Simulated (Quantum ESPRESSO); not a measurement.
## NaNiO2: parallel and opposed starts

Aim: find out which collinear order of NaNiO2 costs least.

Main program and level: Quantum ESPRESSO 7.5; LDA with U = 6 eV on Ni d (ortho-atomic projectors); plane waves with GBRV 1.5 LDA potentials, no spin-orbit coupling.

The experiments to compare with:

“Ordering and Spin Waves in NaNiO2 : A Stacked Quantum Ferromagnet” (2004, arxiv:cond-mat/0409727) reports for NaNiO2, monoclinic Jahn-Teller distorted layered structure, by neutron diffraction (30 g polycrystalline, solid-state synthesis in O2): moment (ordered moment per Ni, approximate) about 1 μB [only stated as consistent with modelling of very weak magnetic Bragg peaks; no refined …].

## (1) Set-up

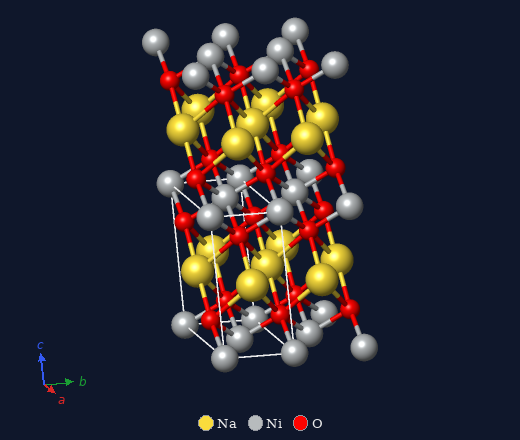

Start, viewed slightly off an axis; sodium yellow, nickel light grey, oxygen red. 1×2×2 cells are drawn. This picture shows the conventional cell, with its axes. Some periodic images of atoms are drawn too.

The cell comes from the Crystallography Open Database.

## (2) Start 1: ferro +

The signs are those of the starting moments on the seeded atoms, the atoms that are given a moment.

Input file pw.in:

```
&CONTROL
  calculation = 'scf'
  prefix = 'pwscf'
  outdir = './tmp'
  pseudo_dir = './pseudo'
  disk_io = 'nowf'
/
&SYSTEM
  ibrav = 0
  nat = 4
  ntyp = 3
  ecutwfc = 40
  ecutrho = 280
  nbnd = 29
  occupations = 'smearing'
  smearing = 'fd'
  degauss = 0.00367493
  nspin = 2
  starting_magnetization(1) = 0
  starting_magnetization(2) = 0.1111
  starting_magnetization(3) = 0
/
&ELECTRONS
  conv_thr = 8d-09
  electron_maxstep = 150
  mixing_beta = 0.3
/
ATOMIC_SPECIES
Na     22.9898 na_lda_v1.5.uspp.F.UPF
Ni     58.6934 ni_lda_v1.4.uspp.F.UPF
O      15.9990 o_lda_v1.2.uspp.F.UPF
CELL_PARAMETERS angstrom
   2.6650000000   -1.4300000000    0.0000000000
   2.6650000000    1.4300000000    0.0000000000
  -1.9576592612    0.0000000000    5.2359975379
ATOMIC_POSITIONS crystal
Na      0.5000000000    0.5000000000    0.5000000000
Ni      0.0000000000    0.0000000000    0.0000000000
O       0.2780000000    0.2780000000    0.7950000000
O       0.7220000000    0.7220000000    0.2050000000
K_POINTS automatic
8 8 4 0 0 0
HUBBARD {ortho-atomic}
U Ni-3d 6.0000
```

Run with:

```
$ OMP_NUM_THREADS=1 mpirun -n 4 pw.x -nk 4 -in pw.in > pw.out
```

Log:

```text
Program PWSCF v.7.5 starts

     Message from routine setup:
     using ibrav=0 with symmetry is DISCOURAGED, use correct ibrav instead

     K-points division:     npool     =       4
     Subspace diagonalization in iterative solution of the eigenvalue problem:

     G-vector sticks info
     --------------------
     sticks:   dense  smooth     PW     G-vecs:    dense   smooth      PW
     Sum         613     343    117                21345     9199    1841

     Using Slab Decomposition

     bravais-lattice index     =            0
     lattice parameter (alat)  =       5.7153  a.u.
     unit-cell volume          =     269.3142 (a.u.)^3
     number of atoms/cell      =            4
     number of atomic types    =            3
     number of electrons       =        39.00
     number of Kohn-Sham states=           29
     kinetic-energy cutoff     =      40.0000  Ry
     charge density cutoff     =     280.0000  Ry
     scf convergence threshold =      8.0E-09
     mixing beta               =       0.3000
     number of iterations used =            8  plain     mixing
     Exchange-correlation= SLA  PZ   NOGX NOGC
                           (   1   1   0   0   0   0   0)
     Hubbard projectors: ortho-atomic
     Hubbard parameters of DFT+U (Dudarev formulation) in eV:
     U(Ni-3d) =  6.0000

     Internal variables: lda_plus_u =T, lda_plus_u_kind = 0

     Internal variables: orbital_resolved =F, hub_pot_fix =F, apply_U = F

     celldm(1)=   5.715328  celldm(2)=   0.000000  celldm(3)=   0.000000
     celldm(4)=   0.000000  celldm(5)=   0.000000  celldm(6)=   0.000000

     crystal axes: (cart. coord. in units of alat)
               a(1) = (   0.881160  -0.472818   0.000000 )
               a(2) = (   0.881160   0.472818   0.000000 )
               a(3) = (  -0.647284   0.000000   1.731239 )

     reciprocal axes: (cart. coord. in units 2 pi/alat)
               b(1) = (  0.567434 -1.057490  0.212155 )
               b(2) = (  0.567434  1.057490  0.212155 )
               b(3) = ( -0.000000  0.000000  0.577621 )

     PseudoPot. # 1 for Na read from file:
     na_lda_v1.5.uspp.F.UPF
     Pseudo is Ultrasoft, Zval =  9.0
     Generated by new atomic code, or converted to UPF format
     Using radial grid of  819 points,  5 beta functions with:
                l(1) =   0
                l(2) =   0
                l(3) =   1
                l(4) =   1
                l(5) =   2
     Q(r) pseudized with  8 coefficients,  rinner =    1.250   1.250   1.250
                                                       1.250   1.250

     PseudoPot. # 2 for Ni read from file:
     ni_lda_v1.4.uspp.F.UPF
     Pseudo is Ultrasoft + core correction, Zval = 18.0
     Generated by new atomic code, or converted to UPF format
     Using radial grid of  865 points,  6 beta functions with:
                l(1) =   0
                l(2) =   0
                l(3) =   1
                l(4) =   1
                l(5) =   2
                l(6) =   2
     Q(r) pseudized with 10 coefficients,  rinner =    0.980   0.980   0.980
                                                       0.980   0.980

     PseudoPot. # 3 for O  read from file:
     o_lda_v1.2.uspp.F.UPF
     Pseudo is Ultrasoft + core correction, Zval =  6.0
     Generated by new atomic code, or converted to UPF format
     Using radial grid of  737 points,  5 beta functions with:
                l(1) =   0
                l(2) =   0
                l(3) =   1
                l(4) =   1
                l(5) =   2
     Q(r) pseudized with  8 coefficients,  rinner =    0.900   0.900   0.900
                                                       0.900   0.900

     atomic species   valence    mass     pseudopotential
     Na                9.00    22.98980     Na( 1.00)
     Ni               18.00    58.69340     Ni( 1.00)
     O                 6.00    15.99900     O ( 1.00)

     Starting magnetic structure
     atomic species   magnetization
     Na              0.000
     Ni              0.111
     O               0.000

      4 Sym. Ops., with inversion, found

   Cartesian axes

     site n.     atom                  positions (alat units)
         1        Na     tau(   1) = (   0.5575183   0.0000000   0.8656197  )
         2        Ni     tau(   2) = (   0.0000000   0.0000000   0.0000000  )
         3        O      tau(   3) = (  -0.0246656  -0.0000000   1.3763353  )
         4        O      tau(   4) = (   1.1397022  -0.0000000   0.3549041  )

     number of k points=    78  Fermi-Dirac smearing, width (Ry)=  0.0037
                       cart. coord. in units 2pi/alat
        k(    1) = (   0.0000000   0.0000000   0.0000000), wk =   0.0039062
        k(    2) = (   0.0000000   0.0000000   0.1444052), wk =   0.0078125
        k(    3) = (   0.0000000   0.0000000  -0.2888104), wk =   0.0039062
        k(    4) = (   0.0709292   0.1321863   0.0265193), wk =   0.0156250
        k(    5) = (   0.0709292   0.1321863   0.1709246), wk =   0.0156250
        [... 73 further k-points ...]

     Dense  grid:    21345 G-vectors     FFT dimensions: (  32,  32,  60)

     Smooth grid:     9199 G-vectors     FFT dimensions: (  24,  24,  45)

     Check: negative core charge=   -0.000009
     Generating pointlists ...
     new r_m :   0.3125 (alat units)  1.7858 (a.u.) for type    1
     new r_m :   0.2662 (alat units)  1.5212 (a.u.) for type    2
     new r_m :   0.2662 (alat units)  1.5212 (a.u.) for type    3

     Initial potential from superposition of free atoms

     starting charge      36.9945, renormalised to      39.0000

     STARTING HUBBARD OCCUPATIONS:

     =================== HUBBARD OCCUPATIONS ===================
     ------------------------ ATOM    2 ------------------------
     Tr[ns(  2)] (up, down, total) =   5.00000  3.00000  8.00000
     Atomic magnetic moment for atom   2 =   2.00000
     [... lines left out ...]
     Number of occupied Hubbard levels =    8.0000

     Atomic wfc used for Hubbard projectors are orthogonalized

     Starting wfcs are   26 randomized atomic wfcs +    3 random wfcs

     Self-consistent Calculation

     iteration #  1     ecut=    40.00 Ry     beta= 0.30
     Davidson diagonalization with overlap
     ethr =  1.00E-02,  avg # of iterations =  5.4

     =================== HUBBARD OCCUPATIONS ===================
     ------------------------ ATOM    2 ------------------------
     Tr[ns(  2)] (up, down, total) =   4.61105  1.44355  6.05460
     Atomic magnetic moment for atom   2 =   3.16750
     [... lines left out ...]
     Number of occupied Hubbard levels =    6.0546

     total energy              =    -499.93817547 Ry
     estimated scf accuracy    <      10.84968100 Ry

     total magnetization       =     3.26 Bohr mag/cell
     absolute magnetization    =     3.34 Bohr mag/cell

     iteration #  2     ecut=    40.00 Ry     beta= 0.30
     Davidson diagonalization with overlap
     ethr =  1.00E-02,  avg # of iterations =  2.6

     total energy              =    -501.82307238 Ry
     estimated scf accuracy    <       7.11353903 Ry

     total magnetization       =     0.87 Bohr mag/cell
     absolute magnetization    =     0.89 Bohr mag/cell

     iteration #  3     ecut=    40.00 Ry     beta= 0.30
     Davidson diagonalization with overlap
     ethr =  1.00E-02,  avg # of iterations =  1.9

     total energy              =    -502.57954170 Ry
     estimated scf accuracy    <       0.68927019 Ry

     total magnetization       =     2.92 Bohr mag/cell
     absolute magnetization    =     2.93 Bohr mag/cell

     [... further iterations left out ...]

     iteration # 17     ecut=    40.00 Ry     beta= 0.30
     Davidson diagonalization with overlap
     ethr =  1.64E-09,  avg # of iterations =  1.5

     total energy              =    -502.76895916 Ry
     estimated scf accuracy    <       0.00000030 Ry

     total magnetization       =     1.00 Bohr mag/cell
     absolute magnetization    =     1.30 Bohr mag/cell

     iteration # 18     ecut=    40.00 Ry     beta= 0.30
     Davidson diagonalization with overlap
     ethr =  7.68E-10,  avg # of iterations =  1.5

     total energy              =    -502.76895947 Ry
     estimated scf accuracy    <       0.00000006 Ry

     total magnetization       =     1.00 Bohr mag/cell
     absolute magnetization    =     1.30 Bohr mag/cell

     iteration # 19     ecut=    40.00 Ry     beta= 0.30
     Davidson diagonalization with overlap
     ethr =  1.43E-10,  avg # of iterations =  1.6

     total energy              =    -502.76895960 Ry
     estimated scf accuracy    <       0.00000001 Ry

     total magnetization       =     1.00 Bohr mag/cell
     absolute magnetization    =     1.29 Bohr mag/cell

     iteration # 20     ecut=    40.00 Ry     beta= 0.30
     Davidson diagonalization with overlap
     ethr =  3.40E-11,  avg # of iterations =  1.2

     Magnetic moment per site  (integrated on atomic sphere of radius R)
     atom   1 (R=0.312)  charge=  7.9746  magn=  0.0015
     atom   2 (R=0.266)  charge= 15.2780  magn=  1.0283
     atom   3 (R=0.266)  charge=  5.2889  magn= -0.0295
     atom   4 (R=0.266)  charge=  5.2889  magn= -0.0295

     End of self-consistent calculation

     =================== HUBBARD OCCUPATIONS ===================
     ------------------------ ATOM    2 ------------------------
     Tr[ns(  2)] (up, down, total) =   4.62562  3.57256  8.19818
     Atomic magnetic moment for atom   2 =   1.05306
     [... lines left out ...]
     Number of occupied Hubbard levels =    8.1982

     Number of k-points >= 100: set verbosity='high' to print the bands.

     the Fermi energy is     8.3851 ev

!    total energy              =    -502.76895961 Ry
     estimated scf accuracy    <          3.2E-09 Ry
     smearing contrib. (-TS)   =      -0.00010093 Ry
     internal energy E=F+TS    =    -502.76885868 Ry

     The total energy is F=E-TS. E is the sum of the following terms:
     one-electron contribution =    -345.68378646 Ry
     hartree contribution      =     190.94510580 Ry
     xc contribution           =     -63.31290031 Ry
     ewald contribution        =    -284.86759724 Ry
     Hubbard energy            =       0.15031952 Ry

     total magnetization       =     1.00 Bohr mag/cell
     absolute magnetization    =     1.29 Bohr mag/cell

     convergence has been achieved in  20 iterations

=------------------------------------------------------------------------------=
   JOB DONE.
=------------------------------------------------------------------------------=
```

The job ended after 30 s (4 MPI ranks of Intel Xeon Platinum 8488C (Sapphire Rapids), shared host; peak memory 0.44 GiB).

Spin moment in the atom's sphere by atom:

```tsv
atom	spin moment in the atom's sphere (μB)
Na1	0.00
Ni2	1.03
O3	-0.03
O4	-0.03
```

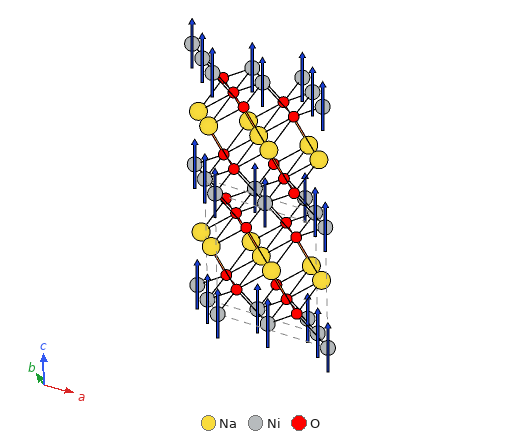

Spin moment in the atom's sphere as arrows, the longest 1.03 μB. Up and down stand for the sign. Arrows give size and sign along the axis of quantisation, drawn up and down the page. 1×2×2 conventional cells are drawn. Some periodic images of atoms are drawn too.

This step gave:

```
smearing term TS       : 0.001373 eV
magnetization          : 1 μB
absolute magnetization : 1.294 μB
final state            : ferromagnetic
```

(Continued in part 2 of 2.)

[Logs and program files are shortened in this print: banners, set-up blocks, solver, clock and traceback lines can be left out without a mark of their own.]

[Logs are printed without paths, hosts, clocks, repeated set-up lines and the standing remarks that a program may print on its own settings, such as how far it seeks lower states.]

[Hosts, paths, dates, database ids (printed as entryN), source tags and the programs' standing remarks are cut or masked in the printed files.]

[Where a cell is said to come from a database of computed structures, the database is the Materials Project.]
